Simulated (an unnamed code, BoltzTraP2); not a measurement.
# ZnO (zincite): gap and masses at several levels of theory

Aim: how much do the gap and the masses of ZnO (zincite) depend on the level of theory, and what does each level cost?

Main program and level: unnamed code; DFT PBE, scalar-relativistic, plane waves, PAW, in the first sound run; inputs show where later runs differ.

**What experiment says.**

“Effect of Strain and Surface Proximity on the Acceptor Grouping in ZnO” (2023, pmc:10652265) quotes from earlier work for ZnO, wurtzite (bulk crystal): band gap (experimental band gap quoted from earlier work) about 3.38 eV [literature gap quoted in the computational methods as the target for the +U parameters …].

Report form: the programs' logs are mostly left out.

## (1) Starting point

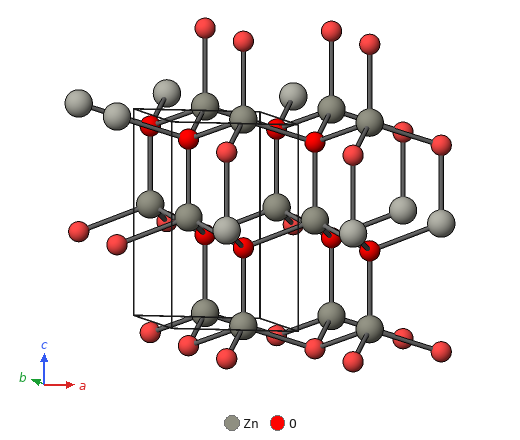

Start, viewed slightly off an axis; zinc grey, oxygen red. 2×2×1 cells are drawn. Some periodic images of atoms are drawn too.

## (2) The cell as tabulated

The cell keeps its given size, so that the results do not carry the functional's error in volume. The ions relax in it.

The input, input.yaml:

```yaml
crystal:
  lattice:
    - [3.249308, 0.0, 0.0]
    - [-1.624654, 2.813983, 0.0]
    - [0.0, 0.0, 5.205709]
  atoms:
    - { symbol: Zn, position: [0.333333, 0.666667, 0.5] }
    - { symbol: Zn, position: [0.666667, 0.333333, 0.0] }
    - { symbol: O, position: [0.666667, 0.333333, 0.37901] }
    - { symbol: O, position: [0.333333, 0.666667, 0.87901] }
kpoints:
  mp_grid: { grid: [9, 9, 6] }
hamiltonian:
  xc: pbe
scf:
  occupations: { method: gaussian, width: 0.02 }
output:
  forces: true
  stress: true
  eigenvalues: true
  populations: true
  write_density: true
  write_potential: true
  elf: true
  volumetric_format: npy
relax:
  adjacent_minimum: "off"
  f_tol: 0.001
  max_steps: 60
```

Launch:

```
$ dft run input.yaml --threads 4 --pin off --max-ram 9216MiB --backend cpu --events-out ev --progress --plain --runs-dir out
```

Run time: 6.2 s. Hardware: 4 threads of Arm Neoverse V2, shared host; peak memory 0.4 GiB.

Step by step:

```csv
step,energy less that of the first step (eV),largest force component (eV/Å)
1,0.0000,0.0698
2,-0.0002,0.0563
3,-0.0007,0.0023
4,-0.0007,0.0024
5,-0.0007,0.0001
```

Forces are held to the 12 operations that the run works with; a distortion that breaks them can't arise in this run.

Final coordinates:

```xyz
4
Lattice="3.2493 0.0000 0.0000 -1.6247 2.8140 0.0000 0.0000 0.0000 5.2057" Properties=species:S:1:pos:R:3 pbc="T T T"
Zn    0.0000    1.8760    2.5976
Zn    1.6247    0.9380   -0.0053
O     1.6247    0.9380    1.9783
O     0.0000    1.8760    4.5812
```

This step gave:

| Item | Value |
| --- | --- |
| free energy | -7773.6672 eV |
| pressure | 4.901 GPa |
| energy per atom | -1943.4168 eV |
| volume per atom | 11.90 Å³ |
| VBM k | 0, 0, 0 |
| CBM k | 0, 0, 0 |
| gap on the ground-state mesh | 0.8035 eV |
| direct gap on the ground-state mesh | 0.8035 eV |

## (3) Curvature at the band edges

The curvature is taken from levels at small steps around each extremum, in 13 directions and at two step lengths.

The input, input.yaml:

```yaml
crystal:
  lattice:
    - [3.2493078425, 0.0, 0.0]
    - [-1.6246539213, 2.8139831364, 0.0]
    - [0.0, 0.0, 5.205709]
  atoms:
    - { symbol: Zn, position: [0.3333333333, 0.6666666667, 0.4989844651] }
    - { symbol: Zn, position: [0.6666666667, 0.3333333333, -0.0010155349] }
    - { symbol: O, position: [0.6666666667, 0.3333333333, 0.3800255349] }
    - { symbol: O, position: [0.3333333333, 0.6666666667, 0.8800255349] }
kpoints:
  mp_grid: { grid: [9, 9, 6] }
hamiltonian:
  xc: pbe
scf:
  occupations: { method: gaussian, width: 0.01 }
  n_extra_bands: 10
output:
  eigenvalues: true
  eigenstates:
    kpoints:
      - [0.0, 0.0, 0.0]
      - [0.004137147, -0.002068574, 0.0]
      - [0.0, 0.003582875, 0.0]
      - [0.0, 0.0, 0.006628115]
      - [0.002925405, 0.001070772, 0.0]
      - [0.002925405, -0.003996177, 0.0]
      - [0.002925405, -0.001462702, 0.004686785]
      - [0.002925405, -0.001462702, -0.004686785]
      [... 98 more points cut here ...]
checkpoint:
  read: start.run
  write: ck
  compress: false
  write_wavefunctions: false
  write_every: 100000
```

It took 4.4 s on 4 threads; peak memory 0.37 GiB.

This step gave:

```
free energy                         : -7773.6673 eV
gap                                 : 0.8036 eV
gap on the ground-state mesh        : 0.8036 eV
direct gap on the ground-state mesh : 0.8036 eV
least direct gap at the extrema     : 0.8036 eV
```

Principal masses from central differences at 0.008 and 0.03 1/Å; none where several bands meet, where no mass tensor could be fitted or where the gap at the point is too small for a parabola. Band extrema:

```csv
band,point,k1,k2,k3,valleys in the zone,degeneracy,E - E_VBM (eV),direct gap there (eV),m1 (m_e),m2 (m_e),m3 (m_e),DOS mass of one valley (m_e),conductivity mass (m_e),non-parabolicity (1/eV)
conduction,Γ,0,0,0,1,1,0.8036,0.8036,0.145,0.145,0.148,0.146,0.146,-
valence,Γ,0,0,0,1,2,0,0.8036,-,-,-,-,-,-
```

The refined gap is 0.804 eV, within a few meV of the value on the ground-state mesh.

## (4) Self-consistent run, LDA

This step: DFT LDA, scalar-relativistic, plane waves, PAW (unnamed code).

input.yaml, the sections that differ from step 3:

```yaml
hamiltonian:
  xc: lda
scf:
  occupations: { method: gaussian, width: 0.01 }
output:
  forces: true
  stress: true
  eigenvalues: true
  populations: true
# crystal, kpoints: as in step 3
# checkpoint: removed
```

It took 1.5 s on 4 threads; peak memory 0.38 GiB; 5.4 s of CPU time.

Numbers from this step:

```yaml
free_energy: -7603.8862 eV
pressure: -7.086 GPa
energy_per_atom: -1900.9715 eV
gap_on_the_ground_state_mesh: 0.7346 eV
direct_gap_on_the_ground_state_mesh: 0.7346 eV
```

For the gap on the ground-state mesh, step 3 gave 0.804 eV; this run, with LDA and other band count, gives 0.735 eV.

## (5) Curvature at the band edges, LDA

Edit input.yaml of step 4 so:

```diff
@@ -3,3 +3,3 @@
     - [3.2493078425, 0.0, 0.0]
-    - [-1.6246539213, 2.8139831364, 0.0]
+    - [-1.6246539213, 2.8139831363, 0.0]
     - [0.0, 0.0, 5.205709]
@@ -16,6 +16,21 @@
   occupations: { method: gaussian, width: 0.01 }
+  n_extra_bands: 10
 output:
-  forces: true
-  stress: true
   eigenvalues: true
-  populations: true
+  eigenstates:
+    kpoints:
+      - [0.0, 0.0, 0.0]
+      - [0.004137147, -0.002068574, 0.0]
+      - [0.0, 0.003582875, 0.0]
+      - [0.0, 0.0, 0.006628115]
+      - [0.002925405, 0.001070772, 0.0]
+      - [0.002925405, -0.003996177, 0.0]
+      - [0.002925405, -0.001462702, 0.004686785]
+      - [0.002925405, -0.001462702, -0.004686785]
+      [... 98 more points cut here ...]
+checkpoint:
+  read: start.run
+  write: ck
+  compress: false
+  write_wavefunctions: false
+  write_every: 100000
```

Run time: 4 s. Hardware: 4 threads; peak memory 0.36 GiB; 15 s of CPU time.

Numbers from this step:

| Property | Result |
| --- | --- |
| gap | 0.7346 eV |
| least direct gap at the extrema | 0.7346 eV |

Principal masses from central differences at 0.008 and 0.03 1/Å; none where several bands meet, where no mass tensor could be fitted or where the gap at the point is too small for a parabola. Band extrema:

```csv
band,point,k1,k2,k3,valleys in the zone,degeneracy,E - E_VBM (eV),direct gap there (eV),m1 (m_e),m2 (m_e),m3 (m_e),DOS mass of one valley (m_e),conductivity mass (m_e),non-parabolicity (1/eV)
conduction,Γ,0,0,0,1,1,0.7346,0.7346,0.135,0.135,0.139,0.136,0.136,-
valence,Γ,0,0,0,1,2,0,0.7346,-,-,-,-,-,-
```

The gap goes from 0.80 eV at the first level to 0.73 eV.

## (6) Self-consistent run, PBEsol

The same cell under PBEsol, so that only the level of theory changes.

This step: DFT PBEsol, scalar-relativistic, plane waves, PAW (unnamed code).

The input, input.yaml:

```yaml
crystal:
  lattice:
    - [3.2493078425, 0.0, 0.0]
    - [-1.6246539213, 2.8139831364, 0.0]
    - [0.0, 0.0, 5.205709]
  atoms:
    - { symbol: Zn, position: [0.3333333333, 0.6666666667, 0.4989844651] }
    - { symbol: Zn, position: [0.6666666667, 0.3333333333, -0.0010155349] }
    - { symbol: O, position: [0.6666666667, 0.3333333333, 0.3800255349] }
    - { symbol: O, position: [0.3333333333, 0.6666666667, 0.8800255349] }
kpoints:
  mp_grid: { grid: [9, 9, 6] }
hamiltonian:
  xc: pbesol
scf:
  occupations: { method: gaussian, width: 0.01 }
output:
  forces: true
  stress: true
  eigenvalues: true
  populations: true
```

Run time: 1.5 s. Hardware: 4 threads; peak memory 0.39 GiB; 5.5 s of CPU time.

Numbers from this step:

```
free energy                         : -7684.2551 eV
pressure                            : -1.463 GPa
energy per atom                     : -1921.0638 eV
gap on the ground-state mesh        : 0.6992 eV
direct gap on the ground-state mesh : 0.6992 eV
```

Against step 4 (now PBEsol), the gap on the ground-state mesh goes from 0.735 to 0.699 eV and the pressure goes from -7.09 GPa to -1.46 GPa.

## (7) Effective masses, PBEsol

Against step 5, at the same geometry, the functional changes.

Edit input.yaml of step 6 so:

```diff
@@ -3,3 +3,3 @@
     - [3.2493078425, 0.0, 0.0]
-    - [-1.6246539213, 2.8139831364, 0.0]
+    - [-1.6246539213, 2.8139831363, 0.0]
     - [0.0, 0.0, 5.205709]
@@ -16,6 +16,21 @@
   occupations: { method: gaussian, width: 0.01 }
+  n_extra_bands: 10
 output:
-  forces: true
-  stress: true
   eigenvalues: true
-  populations: true
+  eigenstates:
+    kpoints:
+      - [0.0, 0.0, 0.0]
+      - [0.004137147, -0.002068574, 0.0]
+      - [0.0, 0.003582875, 0.0]
+      - [0.0, 0.0, 0.006628115]
+      - [0.002925405, 0.001070772, 0.0]
+      - [0.002925405, -0.003996177, 0.0]
+      - [0.002925405, -0.001462702, 0.004686785]
+      - [0.002925405, -0.001462702, -0.004686785]
+      [... 98 more points cut here ...]
+checkpoint:
+  read: start.run
+  write: ck
+  compress: false
+  write_wavefunctions: false
+  write_every: 100000
```

Total energies of two functionals don't compare.

Elapsed: 4 s, on 4 threads; peak memory 0.37 GiB; 15 s of CPU time.

Numbers from this step:

```yaml
free_energy: -7684.2552 eV
gap: 0.6992 eV
least_direct_gap_at_the_extrema: 0.6992 eV
```

Principal masses from central differences at 0.008 and 0.03 1/Å; none where several bands meet, where no mass tensor could be fitted or where the gap at the point is too small for a parabola. Band extrema:

```csv
band,point,k1,k2,k3,valleys in the zone,degeneracy,E - E_VBM (eV),direct gap there (eV),m1 (m_e),m2 (m_e),m3 (m_e),DOS mass of one valley (m_e),conductivity mass (m_e),non-parabolicity (1/eV)
conduction,Γ,0,0,0,1,1,0.6992,0.6992,0.13,0.13,0.134,0.131,0.131,-
valence,Γ,0,0,0,1,2,0,0.6992,-,-,-,-,-,-
```

The gap goes from 0.80 eV at the first level to 0.70 eV.

## (8) Self-consistent run, r2SCAN

The same cell under r2SCAN, with the cutoff that its files recommend.

This step: DFT r2SCAN, scalar-relativistic, plane waves, PAW (unnamed code).

The input, input.yaml:

```yaml
crystal:
  lattice:
    - [3.2493078425, 0.0, 0.0]
    - [-1.6246539213, 2.8139831364, 0.0]
    - [0.0, 0.0, 5.205709]
  atoms:
    - { symbol: Zn, position: [0.3333333333, 0.6666666667, 0.4989844651] }
    - { symbol: Zn, position: [0.6666666667, 0.3333333333, -0.0010155349] }
    - { symbol: O, position: [0.6666666667, 0.3333333333, 0.3800255349] }
    - { symbol: O, position: [0.3333333333, 0.6666666667, 0.8800255349] }
kpoints:
  mp_grid: { grid: [9, 9, 6] }
hamiltonian:
  xc: r2scan
scf:
  occupations: { method: gaussian, width: 0.01 }
output:
  forces: true
  stress: true
  eigenvalues: true
  populations: true
```

Wall time 3.6 s (4 threads); peak memory 0.48 GiB.

Numbers from this step:

| Quantity | Value |
| --- | --- |
| free energy | -7789.8513 eV |
| pressure | -1.133 GPa |
| energy per atom | -1947.4628 eV |
| gap on the ground-state mesh | 1.233 eV |
| direct gap on the ground-state mesh | 1.233 eV |

Against step 6 (now r2SCAN and cutoff 500 eV), the gap on the ground-state mesh goes from 0.699 to 1.23 eV and the pressure goes from -1.46 GPa to -1.13 GPa. The first move goes the expected way: in the generalised Kohn-Sham scheme the meta-GGA's τ-dependent potential widens gaps.

## (9) Effective masses, r2SCAN

Against step 7, at the same geometry, the functional and the cutoff change.

Edit input.yaml of step 8 so:

```diff
@@ -3,3 +3,3 @@
     - [3.2493078425, 0.0, 0.0]
-    - [-1.6246539213, 2.8139831364, 0.0]
+    - [-1.6246539213, 2.8139831363, 0.0]
     - [0.0, 0.0, 5.205709]
@@ -16,6 +16,21 @@
   occupations: { method: gaussian, width: 0.01 }
+  n_extra_bands: 10
 output:
-  forces: true
-  stress: true
   eigenvalues: true
-  populations: true
+  eigenstates:
+    kpoints:
+      - [0.0, 0.0, 0.0]
+      - [0.004137147, -0.002068574, 0.0]
+      - [0.0, 0.003582875, 0.0]
+      - [0.0, 0.0, 0.006628115]
+      - [0.002925405, 0.001070772, 0.0]
+      - [0.002925405, -0.003996177, 0.0]
+      - [0.002925405, -0.001462702, 0.004686785]
+      - [0.002925405, -0.001462702, -0.004686785]
+      [... 98 more points cut here ...]
+checkpoint:
+  read: start.run
+  write: ck
+  compress: false
+  write_wavefunctions: false
+  write_every: 100000
```

The cutoff isn't typed and follows the default for these files.

Wall time 7 s (4 threads); peak memory 0.47 GiB.

Numbers from this step:

```yaml
gap: 1.233 eV
least_direct_gap_at_the_extrema: 1.233 eV
```

Principal masses from central differences at 0.008 and 0.03 1/Å; none where several bands meet, where no mass tensor could be fitted or where the gap at the point is too small for a parabola. Band extrema:

```csv
band,point,k1,k2,k3,valleys in the zone,degeneracy,E - E_VBM (eV),direct gap there (eV),m1 (m_e),m2 (m_e),m3 (m_e),DOS mass of one valley (m_e),conductivity mass (m_e),non-parabolicity (1/eV)
conduction,Γ,0,0,0,1,1,1.233,1.233,0.186,0.186,0.186,0.186,0.186,-
valence,Γ,0,0,0,1,2,0,1.233,-,-,-,-,-,-
```

The gap goes from 0.80 eV at the first level to 1.23 eV.

## (10) Self-consistent run, PBE with spin–orbit coupling

This step: DFT PBE, spin-orbit coupling, plane waves, PAW (unnamed code).

The input, input.yaml:

```yaml
crystal:
  lattice:
    - [3.2493078425, 0.0, 0.0]
    - [-1.6246539213, 2.8139831364, 0.0]
    - [0.0, 0.0, 5.205709]
  atoms:
    - { symbol: Zn, position: [0.3333333333, 0.6666666667, 0.4989844651] }
    - { symbol: Zn, position: [0.6666666667, 0.3333333333, -0.0010155349] }
    - { symbol: O, position: [0.6666666667, 0.3333333333, 0.3800255349] }
    - { symbol: O, position: [0.3333333333, 0.6666666667, 0.8800255349] }
kpoints:
  mp_grid: { grid: [9, 9, 6] }
hamiltonian:
  xc: pbe
  pseudopotentials: { kind: paw_fr }
scf:
  occupations: { method: gaussian, width: 0.01 }
output:
  forces: true
  stress: true
  eigenvalues: true
  populations: true
magnetization:
  noncollinear: true
  spin_orbit: true
```

Wall time 8.4 s (4 threads); peak memory 0.6 GiB; 32 s of CPU time.

Numbers from this step:

```
free energy                         : -7773.8039 eV
pressure                            : 4.887 GPa
energy per atom                     : -1943.4510 eV
gap on the ground-state mesh        : 0.7841 eV
direct gap on the ground-state mesh : 0.7841 eV
```

Between step 4 and this run (PBE spin-orbit) the value for the gap on the ground-state mesh moves from 0.735 eV to 0.784 eV.

## (11) Curvature at the band edges, PBE with spin–orbit coupling

Edit input.yaml of step 10 so:

```diff
@@ -3,3 +3,3 @@
     - [3.2493078425, 0.0, 0.0]
-    - [-1.6246539213, 2.8139831364, 0.0]
+    - [-1.6246539213, 2.8139831363, 0.0]
     - [0.0, 0.0, 5.205709]
@@ -17,7 +17,16 @@
   occupations: { method: gaussian, width: 0.01 }
+  n_extra_bands: 20
 output:
-  forces: true
-  stress: true
   eigenvalues: true
-  populations: true
+  eigenstates:
+    kpoints:
+      - [0.0, 0.0, 0.0]
+      - [0.004137147, -0.002068574, 0.0]
+      - [0.0, 0.003582875, 0.0]
+      - [0.0, 0.0, 0.006628115]
+      - [0.002925405, 0.001070772, 0.0]
+      - [0.002925405, -0.003996177, 0.0]
+      - [0.002925405, -0.001462702, 0.004686785]
+      - [0.002925405, -0.001462702, -0.004686785]
+      [... 98 more points cut here ...]
 magnetization:
@@ -25 +34,7 @@
   spin_orbit: true
+checkpoint:
+  read: start.run
+  write: ck
+  compress: false
+  write_wavefunctions: false
+  write_every: 100000
```

Wall time 25 s (4 threads); peak memory 0.63 GiB.

This step gave:

```
gap                             : 0.7841 eV
valence splittings              : 0.0327, 0.1079 eV below the top, at the valence-band maximum
least direct gap at the extrema : 0.7841 eV
```

Principal masses from central differences at 0.008 and 0.03 1/Å; none where several bands meet, where no mass tensor could be fitted or where the gap at the point is too small for a parabola; none for the valence maximum, since another band lies close below it and the curvature changes within a few kT or between the two step lengths. Band extrema:

```csv
band,point,k1,k2,k3,valleys in the zone,degeneracy,E - E_VBM (eV),direct gap there (eV),m1 (m_e),m2 (m_e),m3 (m_e),DOS mass of one valley (m_e),conductivity mass (m_e),non-parabolicity (1/eV)
conduction,Γ,0,0,0,1,2,0.7841,0.7841,0.144,0.144,0.148,0.146,0.146,-
valence,Γ,0,0,0,1,2,0,0.7841,-,-,-,-,-,-
```

The gap goes from 0.80 eV at the first level to 0.78 eV, with spin–orbit coupling as the only change.

(Continued in part 2 of 2.)

[Launcher and loader lines and one remark on files are left out of these logs.]

[Logs are printed without paths, hosts, clocks, repeated set-up lines and the standing remarks that a program may print on its own settings, such as how far it seeks lower states.]

[Hosts, paths, dates, database ids (printed as entryN), source tags and the programs' standing remarks are cut or masked in the printed files.]
